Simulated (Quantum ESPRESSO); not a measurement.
# Near-edge structure at the O K edge of GdAlO3 (Pm-3m)

Aim: the near-edge shape at the O K edge of GdAlO3 (Pm-3m), and what the core hole does to it.

Method: X-ray absorption near-edge structure, plane-wave PAW PBEsol, one-electron final states by a Lanczos continued fraction, without spin-orbit coupling, in Quantum ESPRESSO 7.5.

## (1) Set-up

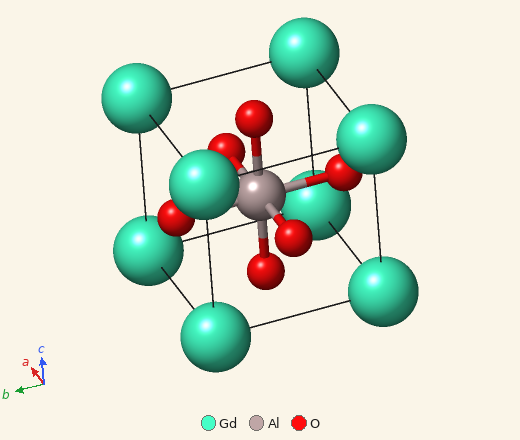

The starting structure, seen from a free direction (gadolinium teal, aluminium light grey, oxygen red). Some periodic images of atoms are drawn too.

## (2) The field without a hole

A plain self-consistent run shows whether there is a gap, which decides the set-up of the core-hole run.

The PAW data sets are made with ld1.x, with reconstruction data.

Input file scf.in:

```
&control
   calculation='scf', prefix='x', pseudo_dir='../pp', outdir='tmp', tprnfor=.true.
/
&system
   ibrav=0, nat=5, ntyp=4, nbnd=20
   ecutwfc=50, ecutrho=360
   occupations='smearing', smearing='mv', degauss=0.015
/
&electrons
   conv_thr=5.0e-08, electron_maxstep=120
   mixing_beta=0.5
/
ATOMIC_SPECIES
Gd 1.0 Gd.pbesol-spdn-kjpaw.UPF
Al 1.0 Al.pbesol-nl-kjpaw.UPF
O3 1.0 O.pbesol-n-kjpaw.UPF
O 1.0 O.pbesol-n-kjpaw.UPF
CELL_PARAMETERS angstrom
  3.73532800 0.00000000 0.00000000
  0.00000000 3.73532800 0.00000000
  0.00000000 0.00000000 3.73532800
ATOMIC_POSITIONS crystal
Gd   0.00000000 0.00000000 0.00000000
Al   0.50000000 0.50000000 0.50000000
O3   0.50000000 0.50000000 0.00000000
O    0.50000000 0.00000000 0.50000000
O    0.00000000 0.50000000 0.50000000
K_POINTS automatic
7 7 7 0 0 0
```

On the command line:

```console
> OMP_NUM_THREADS=1 mpirun --oversubscribe --bind-to none -np 4 pw.x -nk 4 -in scf.in > scf.out
```

Log:

```text
     [... banner and references ...]
using ibrav=0 with symmetry is DISCOURAGED, use correct ibrav instead

     G-vector sticks info
     --------------------

     Using Slab Decomposition

     bravais-lattice index     =            0
     lattice parameter (alat)  =       7.0587  a.u.
     unit-cell volume          =     351.7085 (a.u.)^3
     number of atoms/cell      =            5
     number of atomic types    =            4
     number of electrons       =        32.00
     number of Kohn-Sham states=           20
     kinetic-energy cutoff     =      50.0000  Ry
     charge density cutoff     =     360.0000  Ry
     scf convergence threshold =      5.0E-08
     mixing beta               =       0.5000
     number of iterations used =            8  plain     mixing
     Exchange-correlation= SLA  PW   PSX  PSC
                           (   1   4  10   8   0   0   0)

     celldm(1)=   7.058747  celldm(2)=   0.000000  celldm(3)=   0.000000
     celldm(4)=   0.000000  celldm(5)=   0.000000  celldm(6)=   0.000000

     crystal axes: (cart. coord. in units of alat)
               a(1) = (   1.000000   0.000000   0.000000 )
               a(2) = (   0.000000   1.000000   0.000000 )
               a(3) = (   0.000000   0.000000   1.000000 )

     reciprocal axes: (cart. coord. in units 2 pi/alat)
               b(1) = (  1.000000  0.000000  0.000000 )
               b(2) = (  0.000000  1.000000  0.000000 )
               b(3) = (  0.000000  0.000000  1.000000 )

     PseudoPot. #1 for Gd:     Pseudo is Projector augmented-wave + core cor, Zval = 11.0

     PseudoPot. #2 for Al:     Pseudo is Projector augmented-wave + core cor, Zval =  3.0

     ../pp/O.pbesol-n-kjpaw.UPF
     Pseudo is Projector augmented-wave + core cor, Zval =  6.0
     Shape of augmentation charge: PSQ
     Using radial grid of 1095 points,  4 beta functions with:
                l(1) =   0
                l(2) =   0
                l(3) =   1
                l(4) =   1
     Q(r) pseudized with 0 coefficients

     ../pp/O.pbesol-n-kjpaw.UPF
     Pseudo is Projector augmented-wave + core cor, Zval =  6.0
     Shape of augmentation charge: PSQ
     Using radial grid of 1095 points,  4 beta functions with:
                l(1) =   0
                l(2) =   0
                l(3) =   1
                l(4) =   1
     Q(r) pseudized with 0 coefficients

     atomic species   valence    mass     pseudopotential
     Gd               11.00     1.00000     Gd( 1.00)
     Al                3.00     1.00000     Al( 1.00)
     O3                6.00     1.00000     O ( 1.00)
     O                 6.00     1.00000     O ( 1.00)

     16 Sym. Ops., with inversion, found

   Cartesian axes

     site n.     atom                  positions (alat units)
         1        Gd     tau(   1) = (   0.0000000   0.0000000   0.0000000  )
         2        Al     tau(   2) = (   0.5000000   0.5000000   0.5000000  )
         3        O3     tau(   3) = (   0.5000000   0.5000000   0.0000000  )
         4        O      tau(   4) = (   0.5000000   0.0000000   0.5000000  )
         5        O      tau(   5) = (   0.0000000   0.5000000   0.5000000  )

     number of k points=    40  Marzari-Vanderbilt smearing, width (Ry)=  0.0150
                       cart. coord. in units 2pi/alat
        k(    1) = (   0.0000000   0.0000000   0.0000000), wk =   0.0058309
        k(    2) = (   0.0000000   0.0000000   0.1428571), wk =   0.0116618
        k(    3) = (   0.0000000   0.0000000   0.2857143), wk =   0.0116618
        k(    4) = (   0.0000000   0.0000000   0.4285714), wk =   0.0116618
        k(    5) = (   0.0000000   0.1428571   0.1428571), wk =   0.0466472
[...]
k(   38) = (   0.4285714   0.4285714   0.1428571), wk =   0.0466472
        k(   39) = (   0.2857143   0.4285714   0.2857143), wk =   0.0932945
        k(   40) = (   0.4285714   0.4285714   0.2857143), wk =   0.0466472

[...]
iteration #  3     ecut=    50.00 Ry     beta= 0.50
     Davidson diagonalization with overlap
     ethr =  8.66E-04,  avg # of iterations =  2.0

     total energy              =    -712.08715307 Ry
     estimated scf accuracy    <       0.04197232 Ry

     iteration #  4     ecut=    50.00 Ry     beta= 0.50
     Davidson diagonalization with overlap
     ethr =  1.31E-04,  avg # of iterations =  6.1

     total energy              =    -712.11592424 Ry
     estimated scf accuracy    <       0.00505556 Ry

     iteration #  5     ecut=    50.00 Ry     beta= 0.50
     Davidson diagonalization with overlap
     ethr =  1.58E-05,  avg # of iterations =  7.6

     total energy              =    -712.11827837 Ry
     estimated scf accuracy    <       0.00071217 Ry

[...]
c_bands:  1 eigenvalues not converged
     c_bands:  1 eigenvalues not converged
[...]
total energy              =    -712.11818718 Ry
[...]
iteration # 12     ecut=    50.00 Ry     beta= 0.50
     Davidson diagonalization with overlap
     ethr =  5.31E-09,  avg # of iterations =  1.1

     total energy              =    -712.11818561 Ry
     estimated scf accuracy    <       0.00000429 Ry

     iteration # 13     ecut=    50.00 Ry     beta= 0.50
     Davidson diagonalization with overlap
     ethr =  5.31E-09,  avg # of iterations =  4.3

     total energy              =    -712.11818613 Ry
     estimated scf accuracy    <       0.00000027 Ry

     iteration # 14     ecut=    50.00 Ry     beta= 0.50
     Davidson diagonalization with overlap
     ethr =  8.34E-10,  avg # of iterations =  4.9

     End of self-consistent calculation

          k = 0.0000 0.0000 0.0000 (  2103 PWs)   bands (ev):

   -31.9792  -9.4725  -9.4725  -9.4724  -7.7171  -5.1695  -5.1695   5.9650
     5.9650   5.9650   9.5988   9.5988   9.5989  10.5427  10.5427  10.5427
    13.9176  13.9176  15.9591  16.5127

          k = 0.0000 0.0000 0.1429 (  2088 PWs)   bands (ev):

   -31.9760  -9.6794  -9.4631  -9.4631  -7.4589  -5.2267  -5.1538   5.9726
     5.9726   6.0298   9.2141   9.4053   9.4053  10.0636  10.4111  10.4111
    14.2833  14.5006  16.0487  16.4762

          k = 0.0000 0.0000 0.2857 (  2084 PWs)   bands (ev):

   -31.9690 -10.0366  -9.4418  -9.4418  -6.9202  -5.4285  -5.1182   5.9757
[...]
15.2384  15.6527  16.2683  17.6298

          k = 0.0000 0.0000 0.4286 (  2088 PWs)   bands (ev):

[...]
16.2253  16.4676  16.5238  18.6110

          k = 0.0000 0.1429 0.1429 (  2085 PWs)   bands (ev):

[...]
14.7065  14.7384  16.5634  16.7819

[...]
k = 0.4286 0.4286 0.1429 (  2103 PWs)   bands (ev):

[...]
16.7481  17.0928  17.8330  18.0237

          k = 0.2857 0.4286 0.2857 (  2116 PWs)   bands (ev):

[...]
6.7362   7.3412   7.5812   8.0467   8.8550  10.1503  10.2169  10.5682
    16.6922  16.9026  16.9033  17.7027

          k = 0.4286 0.4286 0.2857 (  2110 PWs)   bands (ev):

   -31.9393  -9.8402  -9.8067  -9.6021  -6.0504  -5.7698  -5.7485   3.7988
     6.6738   7.3979   7.4242   8.5540   9.1820  10.2716  10.3058  10.8699
    16.4563  16.8560  16.8843  17.6110

     the Fermi energy is    12.1094 ev

!    total energy              =    -712.11818632 Ry
     total all-electron energy =    -23470.481523 Ry
     estimated scf accuracy    <       0.00000005 Ry
     smearing contrib. (-TS)   =       0.00000000 Ry
     internal energy E=F+TS    =    -712.11818632 Ry

     The total energy is F=E-TS. E is the sum of the following terms:
     one-electron contribution =      -9.85483283 Ry
     hartree contribution      =      28.86456315 Ry
     xc contribution           =     -87.61963164 Ry
     ewald contribution        =    -155.13637973 Ry
     one-center paw contrib.   =    -488.37190526 Ry

     convergence has been achieved in  14 iterations

     Forces acting on atoms (cartesian axes, Ry/au):

     atom    1 type  1   force =     0.00000000    0.00000000    0.00000000
     atom    2 type  2   force =     0.00000000    0.00000000    0.00000000
     atom    3 type  3   force =     0.00000000    0.00000000    0.00000000
     atom    4 type  4   force =     0.00000000    0.00000000    0.00000000
     atom    5 type  4   force =     0.00000000    0.00000000    0.00000000

     Total force =     0.000000     Total SCF correction =     0.000000

     XML data file, charge density, pseudopotentials, collected wavefunctions

=------------------------------------------------------------------------------=
   JOB DONE.
=------------------------------------------------------------------------------=
```

Wall time 12 s (4 MPI ranks of Arm Neoverse V2, shared host); peak memory 0.11 GiB; 46 s of CPU time.

Absorbing atoms carry a label of their own (element plus a letter or digit), as the spectrum program needs them as separate species.

The mesh shows a gap of 2.94 eV, so the hole is first treated in a charged cell, without the excited electron.

## (3) Spectrum without a core hole, O atom 3

This cheap baseline ignores the attraction of the hole: it shows the absorber's empty states as they are in the ground state.

The absorber has 2 Al at 1.87 Å (linear, site symmetry 4/mmm).

Input file xspectra.in:

```
&input_xspectra
   calculation='xanes_dipole', edge='K'
   prefix='x', outdir='tmp', xiabs=3, xe0=12.4459
   xonly_plot=.false., x_save_file='xanes.sav'
   xniter=3000, xcheck_conv=20, xerror=0.005
   xcoordcrys=.false., xepsilon(1)=1, xepsilon(2)=0, xepsilon(3)=0
/
&plot
   xnepoint=413, xemin=-10, xemax=45, terminator=.true., cut_occ_states=.true.
   xgamma=0.4
/
&pseudos
   filecore='../O.wfc'
/
&cut_occ
   cut_desmooth=0.1, cut_stepl=0.05, cut_stepu=0.05, cut_ierror=1e-5
/
6 6 6 0 0 0
```

On the command line:

```console
> OMP_NUM_THREADS=1 mpirun --oversubscribe --bind-to none -np 4 xspectra.x -nk 4 -in xspectra.in > xspectra.out
```

Log:

```text
     [... banner and references ...]
Reading input_file

     calculation: xanes_dipole

     xepsilon  [cartesian coordinates]:   1.000000   0.000000   0.000000

     xonly_plot: FALSE
        => complete calculation: Lanczos + spectrum plot

     filecore (core-wavefunction file): ../O.wfc

     main plot parameters:
        cut_occ_states: TRUE
        gamma_mode:  constant
        -> using xgamma [eV]:  0.40
        xemin [eV]: -10.00
        xemax [eV]:  45.00
        xnepoint:  413
        xe0 [eV]:  12.445900 (energy zero read in input file)

[...]
Results of STEP 1 successfully written in x_save_file
     x_save_file name:
     ->  xanes.sav
     x_save_file version:  2

     ... End STEP 1 ...

     ... Begin STEP 2 ...

     The spectrum is calculated using the following parameters:
        xe0 [eV]:   12.4459
        the occupied states are elimintate from the spectrum
        xemin [eV]: -10.00
        xemax [eV]:  45.00
        xnepoint:  413
        constant broadening parameter [eV]:    0.400
        Core level energy [eV]:  -543.1
         (from electron binding energy of neutral atoms in X-ray data booklet)

     Cross-section successfully written in xanes.dat

     ... End STEP 2 ...

                                END JOB XSpectra
```

Elapsed: 21 s, on 4 MPI ranks; peak memory 0.09 GiB.

The O K spectrum, O atom 3, no core hole (energy from the lowest empty level; intensity scaled to a mean of 1 over the first 20 eV; the points at xe0, where the cut of filled states can leave a spike, are interpolated):

```
E (eV)  intensity
  -2.0       0.03
  -0.5       0.06
   1.0       0.20
   2.5       0.83
   4.0       1.74
   5.5       0.52
   7.0       0.75
   8.5       0.86
  10.0       1.22
  11.5       1.99
  13.0       1.86
  14.5       1.22
  16.0       0.49
  17.5       0.82
  19.0       0.94
  20.5       0.65
  22.0       0.39
  23.5       0.43
  25.0       0.75
  26.5       0.68
  28.0       0.68
  29.5       0.50
  31.0       0.45
```

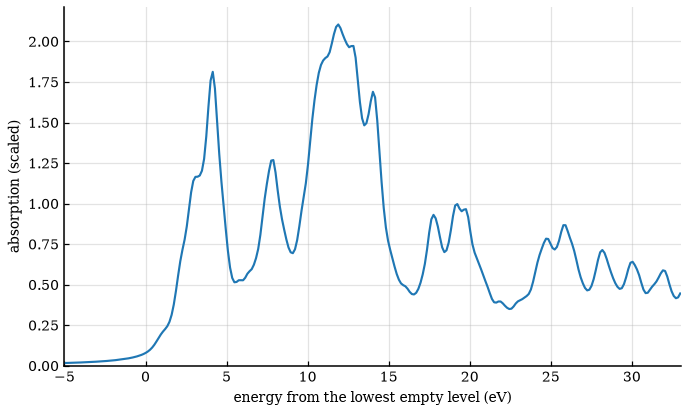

The O K edge, O atom 3, no core hole: main maxima at 4.1, 11.9 and 14.0 eV.

Main maxima below 24 eV (height): 4.1 eV (1.81), 7.9 eV (1.27), 11.9 eV (2.10), 14.0 eV (1.69), 17.8 eV (0.93) and 19.2 eV (1.00). A K edge sees empty p states on the absorber.

## (4) Another broadening

The final state's lifetime shortens with energy, so measured features broaden above the edge; the saved Lanczos coefficients are redrawn with a width that grows.

Input file xspectra_plot.in:

```
&input_xspectra
   calculation='xanes_dipole', edge='K'
   prefix='x', outdir='tmp', xiabs=3, xe0=12.4459
   xonly_plot=.true., x_save_file='xanes.sav'
   xniter=3000, xcheck_conv=20, xerror=0.005
   xcoordcrys=.false., xepsilon(1)=1, xepsilon(2)=0, xepsilon(3)=0
/
&plot
   xnepoint=413, xemin=-10, xemax=45, terminator=.true., cut_occ_states=.true.
   gamma_mode='variable', gamma_energy(1)=4, gamma_energy(2)=25, gamma_value(1)=0.3, gamma_value(2)=2.5
/
&pseudos
   filecore='../O.wfc'
/
&cut_occ
   cut_desmooth=0.1, cut_stepl=0.05, cut_stepu=0.05, cut_ierror=1e-5
/
6 6 6 0 0 0
```

On the command line:

```console
> OMP_NUM_THREADS=1 xspectra.x -in xspectra_plot.in > xspectra_plot.out
```

Log:

```text
     [... banner and references ...]
Reading input_file
     -------------------------------------------------------------------------

     calculation: xanes_dipole

     xonly_plot: TRUE
        => only the spectrum plot

     main plot parameters:
        cut_occ_states: TRUE
        gamma_mode:  variable
        -> first, constant up to point ( 4.00, 0.30) [eV]
        -> then, linear up to point (25.00, 2.50) [eV]
        -> finally, constant up to xemax
        xemin [eV]: -10.00
        xemax [eV]:  45.00
        xnepoint:  413
[...]
xemin [eV]: -10.00
        xemax [eV]:  45.00
        xnepoint:  413
        energy-dependent broadening parameter:
         -> first, constant up to point ( 4.00, 0.30) [eV]
         -> then, linear up to point (25.00, 2.50) [eV]
         -> finally, constant up to xemax
        Core level energy [eV]:  -543.1
         (from electron binding energy of neutral atoms in X-ray data booklet)

     Cross-section successfully written in xanes.dat

     -------------------------------------------------------------------------
                                END JOB XSpectra
     -------------------------------------------------------------------------
[key lines of the parts left out:]
Fermi level [eV]:  10.9741
```

It took 4 s on 1 MPI rank; peak memory 0.05 GiB.

With a Lorentzian half width 0.3 eV up to 4 eV, rising linearly to 2.5 eV at 25 eV (counted from xe0, 1.5 eV below the zero used here), the maxima are 4.1 eV (1.76), 7.9 eV (1.07) and 11.8 eV (1.70).

## (5) Supercell without a hole, the energy reference

The photon energy needs a difference of total energies, so the cell and mesh of the coming hole run are first run without a hole.

Input file scf.in:

```
&control
   calculation='scf', prefix='x', pseudo_dir='../pp', outdir='tmp', tprnfor=.true.
/
&system
   ibrav=0, nat=10, ntyp=3, nbnd=36
   ecutwfc=50, ecutrho=360
   occupations='fixed'
/
&electrons
   conv_thr=1.0e-07, electron_maxstep=120
   mixing_beta=0.5
/
ATOMIC_SPECIES
Gd 1.0 Gd.pbesol-spdn-kjpaw.UPF
Al 1.0 Al.pbesol-nl-kjpaw.UPF
O 1.0 O.pbesol-n-kjpaw.UPF
CELL_PARAMETERS angstrom
  3.73532800 0.00000000 3.73532800
  0.00000000 3.73532800 3.73532800
  -3.73532800 -3.73532800 0.00000000
ATOMIC_POSITIONS crystal
Gd   0.00000000 0.00000000 0.00000000
Gd   0.50000000 0.50000000 0.50000000
Al   0.25000000 0.25000000 0.75000000
Al   0.75000000 0.75000000 0.25000000
O    0.00000000 0.00000000 0.50000000
O    0.50000000 0.50000000 0.00000000
O    0.50000000 0.00000000 0.00000000
O    0.00000000 0.50000000 0.50000000
O    0.00000000 0.50000000 0.00000000
O    0.50000000 0.00000000 0.50000000
K_POINTS automatic
4 4 4 0 0 0
```

On the command line:

```console
> OMP_NUM_THREADS=1 mpirun --oversubscribe --bind-to none -np 4 pw.x -nk 4 -in scf.in > scf.out
```

Log:

```text
     [... banner and references ...]
[banner, memory and clock lines left out]
Found identity + ( -0.5000 -0.5000 -0.5000) symmetry
     This is a supercell, fractional translations are disabled
     using ibrav=0 with symmetry is DISCOURAGED, use correct ibrav instead

     G-vector sticks info

     bravais-lattice index     =            0
     lattice parameter (alat)  =       9.9826  a.u.
     unit-cell volume          =     703.4169 (a.u.)^3
     number of atoms/cell      =           10
[...]
Forces acting on atoms (cartesian axes, Ry/au):

     atom    1 type  1   force =     0.00000000    0.00000000    0.00000000
     atom    2 type  1   force =     0.00000000    0.00000000    0.00000000
     atom    3 type  2   force =    -0.00000000   -0.00000000   -0.00000000
[...]
atom    9 type  3   force =     0.00000000   -0.00000000    0.00000000
     atom   10 type  3   force =     0.00000000   -0.00000000    0.00000000

     Total force =     0.000000     Total SCF correction =     0.000000

     XML data file, charge density, pseudopotentials, collected wavefunctions
[key lines of the parts left out:]
!    total energy              =   -1424.23614178 Ry
convergence has been achieved in  16 iterations
```

It took 21 s on 4 MPI ranks; peak memory 0.18 GiB.

Reference energy: -638664.335 eV with the cores included.

(Part 1 of 4 ends here.)

[Banner, clock and machine lines of the logs are left out without a mark of their own.]

[Logs are printed without paths, hosts, clocks, repeated set-up lines and the standing remarks that a program may print on its own settings, such as how far it seeks lower states.]

[Hosts, paths, dates, database ids (printed as entryN), source tags and the programs' standing remarks are cut or masked in the printed files.]

[Lists of maxima count a maximum above −3 eV only where it reaches 4 % of the highest in the window and stands out from its surroundings by 2 % of it (1.5 % where it reaches 55 %); shoulders and weaker maxima are passed over, and of the rest the first, up to two pre-edge ones and the few strongest are named.]
